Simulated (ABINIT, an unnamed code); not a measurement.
# Quasiparticle gap of TePb (Fm-3m) in ABINIT, part 2 of 3

Aim: the G0W0 gap of TePb (Fm-3m) on PBE, step by step.

ABINIT 10.8.3; PBE and many-body steps on it, plane waves. Known limits of the many-body steps: not at the basis limit; model gap, bands may invert with spin-orbit coupling; mesh may overstate the screening; no spin-orbit coupling; coarse k mesh.

So far. Step 2 (Ground state): The gap is direct, at (0.500, 0.000, 0.000).

### 3. Bands along the symmetry lines

Level of this step: DFT, PBE, plane waves, norm-conserving pseudopotentials (ABINIT).

The cheap functional maps the bands first; the places of the edges decide which points the dearer methods must see.

Contents of run.abi:

```
acell 3*1.0 Angstrom
rprim 
  -0.000000000000 3.231000000000 3.231000000000
  3.231000000000 0.000000000000 3.231000000000
  3.231000000000 3.231000000000 0.000000000000
ntypat 2
znucl 52 82
natom 2
typat 1 2
xred 
  0.500000000000 0.500000000000 0.500000000000
  0.000000000000 0.000000000000 0.000000000000
pp_dirpath "pseudos"
pseudos "Te.upf, Pb.upf"
ecut 39
iscf -2
irdden 1
kptopt 0
nkpt 50
kpt 
  0.00000000 0.00000000 0.00000000
  0.06250000 0.00000000 0.06250000
  0.12500000 0.00000000 0.12500000
  0.18750000 0.00000000 0.18750000
  0.25000000 0.00000000 0.25000000
  0.31250000 0.00000000 0.31250000
  0.37500000 0.00000000 0.37500000
  0.43750000 0.00000000 0.43750000
  0.50000000 0.00000000 0.50000000
  0.51562500 0.03125000 0.51562500
  0.53125000 0.06250000 0.53125000
  0.54687500 0.09375000 0.54687500
  0.56250000 0.12500000 0.56250000
  0.57812500 0.15625000 0.57812500
  0.59375000 0.18750000 0.59375000
  0.60937500 0.21875000 0.60937500
  0.62500000 0.25000000 0.62500000
  0.37500000 0.37500000 0.75000000
  0.32812500 0.32812500 0.65625000
  0.28125000 0.28125000 0.56250000
  0.23437500 0.23437500 0.46875000
  0.18750000 0.18750000 0.37500000
  0.14062500 0.14062500 0.28125000
  0.09375000 0.09375000 0.18750000
  0.04687500 0.04687500 0.09375000
  0.00000000 0.00000000 0.00000000
  0.06250000 0.06250000 0.06250000
  0.12500000 0.12500000 0.12500000
  0.18750000 0.18750000 0.18750000
  0.25000000 0.25000000 0.25000000
  0.31250000 0.31250000 0.31250000
  0.37500000 0.37500000 0.37500000
  0.43750000 0.43750000 0.43750000
  0.50000000 0.50000000 0.50000000
  0.50000000 0.46875000 0.53125000
  0.50000000 0.43750000 0.56250000
  0.50000000 0.40625000 0.59375000
  0.50000000 0.37500000 0.62500000
  0.50000000 0.34375000 0.65625000
  0.50000000 0.31250000 0.68750000
  0.50000000 0.28125000 0.71875000
  0.50000000 0.25000000 0.75000000
  0.50000000 0.21875000 0.71875000
  0.50000000 0.18750000 0.68750000
  0.50000000 0.15625000 0.65625000
  0.50000000 0.12500000 0.62500000
  0.50000000 0.09375000 0.59375000
  0.50000000 0.06250000 0.56250000
  0.50000000 0.03125000 0.53125000
  0.50000000 0.00000000 0.50000000
istwfk *1
nband 30
nbdbuf 2
tolwfr 1e-08
nstep 40
prtwf 0
prtvol 0
indata_prefix "in"
outdata_prefix "out"
tmpdata_prefix "tmp"
```

On the command line:

```sh
$ OMP_NUM_THREADS=1 mpirun -n 8 abinit run.abi > log
```

Numbers of over 12 decimals in the logs are rounded to 6 here.

Output:

```text
.Version 10.8.3 of ABINIT. v10.8.2 released Aug 2026.

 Symmetries : space group Fm -3 m (#225); Bravais cF (face-center cubic)
[... echo of the input left out ...]
== DATASET  1 ==================================================================
-   mpi_nproc: 8, omp_nthreads: 1 (-1 if OMP is not activated)

--- !DatasetInfo
iteration_state: {dtset: 1, }
dimensions: {natom: 2, nkpt: 50, mband: 30, nsppol: 1, nspinor: 1, nspden: 1, mpw: 5346, }
cutoff_energies: {ecut:  39.0, pawecutdg:  -1.0, }
electrons: {nelect:   4.60000000E+01, charge:   0.00000000E+00, occopt:   1.00000000E+00, tsmear:   1.00000000E-02, }

 Real(R)+Recip(G) space primitive vectors, cartesian coordinates (Bohr,Bohr^-1):
 R(1)=  0.0000000  6.1057051  6.1057051  G(1)= -0.0818906  0.0818906  0.0818906
 R(2)=  6.1057051  0.0000000  6.1057051  G(2)=  0.0818906 -0.0818906  0.0818906
 R(3)=  6.1057051  6.1057051  0.0000000  G(3)=  0.0818906  0.0818906 -0.0818906
 Unit cell volume ucvol=  4.5523692E+02 bohr^3
 Angles (23,13,12)=  6.00000000E+01  6.00000000E+01  6.00000000E+01 degrees

 getcut: wavevector=  0.0000  0.0000  0.0000  ngfft=  50  50  50
         ecut(hartree)=     39.000   => boxcut(ratio)=   2.06061

--- Pseudopotential description ------------------------------------------------
- Te Generated using ONCVPSP code by D. R. Hamann
- 52.00000  24.00000  220131                  znucl, zion, pspdat
12 -101130 3 -1 1294                          pspcod,pspxc,lmax,lloc,mmax
     nproj     2     2     2     2
  pspatm : epsatm=   28.89495404
         --- l  ekb(1:nproj) -->
             0    9.158100   -0.350391
             1    3.254928   -0.666646
             2   -3.247931   -0.911641
[...]
pspatm: atomic psp has been read  and splines computed

- Pb Generated using ONCVPSP code by D. R. Hamann
- 82.00000  22.00000  220131                  znucl, zion, pspdat
12 -101130 3 -1 1692                          pspcod,pspxc,lmax,lloc,mmax
     nproj     2     2     2     1
  pspatm : epsatm=   27.21822286
         --- l  ekb(1:nproj) -->
[...]
3    9.337611
 pspatm: atomic psp has been read  and splines computed

--------------------------------------------------------------------------------

================================================================================
 prteigrs : about to open file out_EIG
 Non-SCF case, kpt    1 (  0.00000  0.00000  0.00000), residuals and eigenvalues=
  6.48E-09  9.54E-09  2.45E-09  2.46E-09  3.20E-09  1.63E-09  3.22E-09  7.98E-09
  1.41E-09  1.98E-09  3.06E-09  8.02E-09  8.71E-09  2.05E-09  5.22E-09  1.61E-09
  2.10E-09  2.48E-09  6.54E-09  6.72E-09  2.81E-09  4.07E-09  5.17E-09  8.13E-09
  9.46E-09  2.94E-09  4.43E-09  3.19E-09  9.13E-09  9.68E-06
 -5.5753E+00 -4.8660E+00 -3.7382E+00 -3.7382E+00 -3.7382E+00 -2.7230E+00
 -2.7230E+00 -2.7230E+00 -1.0629E+00 -1.0629E+00 -1.0627E+00 -1.0627E+00
[...]
Non-SCF case, kpt    2 (  0.06250  0.00000  0.06250), residuals and eigenvalues=
[...]
Non-SCF case, kpt    3 (  0.12500  0.00000  0.12500), residuals and eigenvalues=
[...]
Non-SCF case, kpt   49 (  0.50000  0.03125  0.53125), residuals and eigenvalues=
[...]
Non-SCF case, kpt   50 (  0.50000  0.00000  0.50000), residuals and eigenvalues=
[...]
--- !ResultsGS
iteration_state: {dtset: 1, }
comment   : Summary of ground state results
lattice_vectors:
- [ -0.0000000,   6.1057051,   6.1057051, ]
- [  6.1057051,   0.0000000,   6.1057051, ]
- [  6.1057051,   6.1057051,   0.0000000, ]
lattice_lengths: [   8.63477,    8.63477,    8.63477, ]
lattice_angles: [ 60.000,  60.000,  60.000, ] # degrees, (23, 13, 12)
lattice_volume:   4.5523692E+02
convergence: {deltae:  0.000E+00, res2:  0.000E+00, residm:  9.944E-09, diffor:  0.000E+00, }
etotal    :  -4.90302971E+02
entropy   :   0.00000000E+00
fermie    :   2.65657788E-01
cartesian_stress_tensor: null
pressure_GPa: null
xred      :
- [  5.0000E-01,   5.0000E-01,   5.0000E-01, Te]
- [  0.0000E+00,   0.0000E+00,   0.0000E+00, Pb]
cartesian_forces: null
force_length_stats: {min: null, max: null, mean: null, }

 Integrated electronic density in atomic spheres:
 ------------------------------------------------
 Atom  Sphere_radius  Integrated_density
[...]
================================================================================

 ----iterations are completed or convergence reached----

 Mean square residual over all n,k,spin=   49.649E-10; max=  99.437E-10
 reduced coordinates (array xred) for    2 atoms
       0.500000000000      0.500000000000      0.500000000000
       0.000000000000      0.000000000000      0.000000000000

 cartesian coordinates (angstrom) at end:
    1      3.231000     3.231000     3.231000
    2      0.000000     0.000000     0.000000
 length scales=  1.889726125908  1.889726125908  1.889726125908 bohr
              =  1.000000000000  1.000000000000  1.000000000000 angstroms
 prteigrs : about to open file out_EIG
 Eigenvalues (hartree) for nkpt=  50  k points:
 kpt#   1, nband= 30, wtk=  1.00000, kpt=  0.0000  0.0000  0.0000 (reduced coord)
[...]
kpt#   2, nband= 30, wtk=  1.00000, kpt=  0.0625  0.0000  0.0625 (reduced coord)
[...]
kpt#   3, nband= 30, wtk=  1.00000, kpt=  0.1250  0.0000  0.1250 (reduced coord)
[...]
kpt#  49, nband= 30, wtk=  1.00000, kpt=  0.5000  0.0313  0.5313 (reduced coord)
[...]
0.46095    0.46749    0.51096    0.64633    0.66028    0.67330
 kpt#  50, nband= 30, wtk=  1.00000, kpt=  0.5000  0.0000  0.5000 (reduced coord)
[...]
-1.06325   -1.06324   -1.06309   -1.06309   -1.06303   -0.35139   -0.34914   -0.34868
  -0.34784   -0.34784   -0.11435   -0.00237    0.10055    0.16288    0.16288    0.38714
   0.46679    0.46679    0.51198    0.64323    0.66970    0.67129

== END DATASET(S) ==============================================================
================================================================================

 -outvars: echo values of variables after computation  --------
            nband          30
             nkpt          50
          spgroup         225
 [... the other variables as echoed above ...]

 Calculation completed.
```

This step gave:

```yaml
gap: 0.7388 eV
k_of_the_valence_top: 0.5, 0.5, 0.5
k_of_the_conduction_bottom: 0.5, 0.5, 0.5
least_direct_gap: 0.7388 eV
```

The gap is 0.739 eV, as in the run before at this level.

The electronic bands at the labelled points (eV, zero at the top of the highest filled band):

```csv
point,band 20,band 21,band 22,band 23,band 24,band 25,band 26,band 27
Γ,-5.60,-1.35,-1.35,-1.35,4.08,4.08,4.08,5.83
X,-7.29,-4.49,-2.80,-2.80,3.31,5.47,5.47,6.70
U,-7.96,-4.11,-2.30,-2.08,3.58,3.79,5.14,5.94
jump to K,-7.96,-4.11,-2.30,-2.08,3.58,3.79,5.14,5.94
Γ,-5.60,-1.35,-1.35,-1.35,4.08,4.08,4.08,5.83
L,-8.58,-0.89,-0.89,0.00,0.74,1.28,1.28,8.39
W,-7.98,-3.78,-3.78,-0.36,1.68,5.23,5.23,6.86
X,-7.29,-4.49,-2.80,-2.80,3.31,5.47,5.47,6.70
```

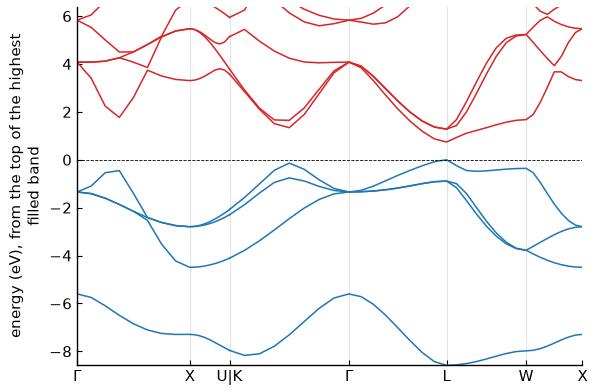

Electronic bands along the path; lines of filled and empty bands in two colours.

### 4. Empty states on the mesh, 4×4×4 mesh, 213 bands

The sums over transitions need many empty states on a uniform mesh; this step solves for them.

Contents of run.abi:

```
acell 3*1.0 Angstrom
rprim 
  -0.000000000000 3.231000000000 3.231000000000
  3.231000000000 0.000000000000 3.231000000000
  3.231000000000 3.231000000000 0.000000000000
ntypat 2
znucl 52 82
natom 2
typat 1 2
xred 
  0.500000000000 0.500000000000 0.500000000000
  0.000000000000 0.000000000000 0.000000000000
pp_dirpath "pseudos"
pseudos "Te.upf, Pb.upf"
ecut 39
ngkpt 4 4 4
nshiftk 1
shiftk 0 0 0
kptopt 1
chksymbreak 0
irdden 1
istwfk *1
nband 213
prtvol 0
optdriver 6
gwr_task "HDIAGO"
paral_kgb 0
occopt 1
indata_prefix "in"
outdata_prefix "out"
tmpdata_prefix "tmp"
```

Output:

```text
[banner, memory and clock lines left out]
.Version 10.8.3 of ABINIT. v10.8.2 released Aug 2026.

 Symmetries : space group Fm -3 m (#225); Bravais cF (face-center cubic)
[... echo of the input left out ...]
== DATASET  1 ==================================================================
-   mpi_nproc: 8, omp_nthreads: 1 (-1 if OMP is not activated)

--- !DatasetInfo
iteration_state: {dtset: 1, }
dimensions: {natom: 2, nkpt: 8, mband: 213, nsppol: 1, nspinor: 1, nspden: 1, mpw: 5346, }
cutoff_energies: {ecut:  39.0, pawecutdg:  -1.0, }
electrons: {nelect:   4.60000000E+01, charge:   0.00000000E+00, occopt:   1.00000000E+00, tsmear:   1.00000000E-02, }

.Using double precision arithmetic; gwpc =  8

- Reading GS density from: in_DEN

--- Pseudopotential description ------------------------------------------------
- Te Generated using ONCVPSP code by D. R. Hamann
- 52.00000  24.00000  220131                  znucl, zion, pspdat
12 -101130 3 -1 1294                          pspcod,pspxc,lmax,lloc,mmax
     nproj     2     2     2     2
  pspatm : epsatm=   28.89495404
         --- l  ekb(1:nproj) -->
             0    9.158100   -0.350391
             1    3.254928   -0.666646
             2   -3.247931   -0.911641
             3  -10.500497   -3.450012
 pspatm: atomic psp has been read  and splines computed

- Pb Generated using ONCVPSP code by D. R. Hamann
- 82.00000  22.00000  220131                  znucl, zion, pspdat
12 -101130 3 -1 1692                          pspcod,pspxc,lmax,lloc,mmax
     nproj     2     2     2     1
  pspatm : epsatm=   27.21822286
         --- l  ekb(1:nproj) -->
             0   15.655587    1.914583
             1    7.187683    1.168328
             2    3.424574    0.432546
             3    9.337611
 pspatm: atomic psp has been read  and splines computed

   2.58120614E+03                                ecore*ucvol(ha*bohr**3)

 Total charge density [el/Bohr^3]
)     Maximum=    4.2346E+00  at reduced coord.    0.4800    0.4800    0.5800
)     Minimum=    2.5660E-03  at reduced coord.    0.2600    0.2400    0.2400
   Integrated=    4.6000E+01

 === KS gaps after direct diagonalization ===
 Direct band gap semiconductor
 Fundamental gap:     0.739 (eV)
   VBM:     7.229 (eV) at k: [ 5.0000E-01,  0.0000E+00,  0.0000E+00]
   CBM:     7.968 (eV) at k: [ 5.0000E-01,  0.0000E+00,  0.0000E+00]
 Direct gap:         0.739 (eV) at k: [ 5.0000E-01,  0.0000E+00,  0.0000E+00]

== END DATASET(S) ==============================================================

 -outvars: echo values of variables after computation  --------
           etotal      0.0000000000E+00
            nband         213
             nkpt           8
          spgroup         225
 [... the other variables as echoed above ...]

 Calculation completed.
```

Numbers from this step:

```yaml
gap: 0.7389 eV
k_of_the_valence_top: 0.5, 0, 0
k_of_the_conduction_bottom: 0.5, 0, 0
least_direct_gap: 0.7389 eV
k_points_computed: 8
lowest_point_of_the_top_converged_band_above_the_valence_top: 100.0865 eV
```

On this mesh the gap is 0.739 eV.

### 5. Screening, 4×4×4 mesh, 205 bands, screening to 179.6 eV

The RPA dielectric matrix is built and inverted for each q.

This step: RPA screening on PBE, plane waves, norm-conserving pseudopotentials.

Changes to run.abi since step 4:

```diff
@@ -20,10 +20,11 @@
 chksymbreak 0
-irdden 1
 istwfk *1
-nband 213
-prtvol 0
-optdriver 6
-gwr_task "HDIAGO"
-paral_kgb 0
 occopt 1
+irdwfk 1
+optdriver 3
+nband 205
+ecuteps 6.6
+inclvkb 2
+awtr 1
+symchi 1
 indata_prefix "in"
```

Output:

```text
.Version 10.8.3 of ABINIT. v10.8.2 released Aug 2026.

 Symmetries : space group Fm -3 m (#225); Bravais cF (face-center cubic)
[... echo of the input left out ...]
== DATASET  1 ==================================================================
-   mpi_nproc: 8, omp_nthreads: 1 (-1 if OMP is not activated)

--- !DatasetInfo
iteration_state: {dtset: 1, }
dimensions: {natom: 2, nkpt: 8, mband: 205, nsppol: 1, nspinor: 1, nspden: 1, mpw: 5346, }
cutoff_energies: {ecut:  39.0, pawecutdg:  -1.0, }
electrons: {nelect:   4.60000000E+01, charge:   0.00000000E+00, occopt:   1.00000000E+00, tsmear:   1.00000000E-02, }

 SCREENING: Calculation of the susceptibility and dielectric matrices

 Based on a program developped by R.W. Godby, V. Olevano, G. Onida, and L. Reining.
 Incorporated in ABINIT by V. Olevano, G.-M. Rignanese, and M. Torrent.
.Using double precision arithmetic ; gwpc =  8

[... cell and pseudopotentials left out ...]
--------------------------------------------------------------------------------

 ==== K-mesh for the wavefunctions ====
 Number of points in the irreducible wedge :     8
[... list of points left out ...]
 Together with 48 symmetry operations and time-reversal symmetry
 yields    64 points in the full Brillouin Zone.

 ==== Q-mesh for the screening function ====
 Number of points in the irreducible wedge :     8
[... list of points left out ...]
 Together with 48 symmetry operations and time-reversal symmetry
 yields    64 points in the full Brillouin Zone.

 setmesh: FFT mesh size selected  =    36x   36x   36
          total number of points  =        46656

 vcoul_init : cutoff-mode = AUXILIARY_FUNCTION
 q-points for optical limit:   1
     1)      0.000010    0.000020    0.000030

- screening: taking advantage of time-reversal symmetry
- Maximum band index for partially occupied states nbvw = 23
- Remaining bands to be divided among processors   nbcw = 182
- Number of bands treated by each node ~22

 Number of electrons calculated from density =   46.0000; Expected =   46.0000
 average of density, n =  0.101046
 r_s =    1.3319
 omega_plasma =   30.6631 [eV]

 calculating chi0 at frequencies [eV] :
  1    0.000000E+00    0.000000E+00
  2    0.000000E+00    3.066308E+01

--------------------------------------------------------------------------------
  q-point number  1        q = ( 0.000000, 0.000000, 0.000000) [r.l.u.]
--------------------------------------------------------------------------------
[... chi0 elements left out ...]
 For q-point:  0.000010 0.000020 0.000030
  dielectric constant =  38.5581
  dielectric constant without local fields =  41.2415

  Average fulfillment of the sum rule on Im[epsilon] for q-point    1 :     75.76  [%]
[... wings left out ...]
  q-point number  2        q = ( 0.250000, 0.000000, 0.000000) [r.l.u.]
--------------------------------------------------------------------------------
[... chi0 elements left out ...]
  Average fulfillment of the sum rule on Im[epsilon] for q-point    2 :     84.55  [%]

 [... 6 further q-points ...]
```

Hardware: 8 MPI ranks.

This step gave:

- ε∞ with local fields, on this mesh, along the program's q direction: 38.56
- the same without local fields: 41.24
- plasma frequency: 30.66 eV
- plane waves in the screening matrix: 339

Local fields lower ε∞ by 7 %.

(Part 2 of 3 ends here.)

[Paths, hosts, dates, memory and timing lines, banners, echoed tables and standing remarks are left out of the program output.]

[Logs are printed without paths, hosts, clocks, repeated set-up lines and the standing remarks that a program may print on its own settings, such as how far it seeks lower states.]

[Runs of the session that timed out or met a known fault of the program may be left out.]

[Hosts, paths, dates, database ids (printed as entryN), source tags and the programs' standing remarks are cut or masked in the printed files.]

[G0W0 gaps are taken among the corrected bands and points alone; a level outside them can change the order at an edge.]

[Where the unnamed code stands beside ABINIT at settings called matched, ABINIT's density can come from a denser mesh and the files from another edition; pairs whose starting gaps differed by over 0.03 eV were left out, so agreement reads better than it is.]
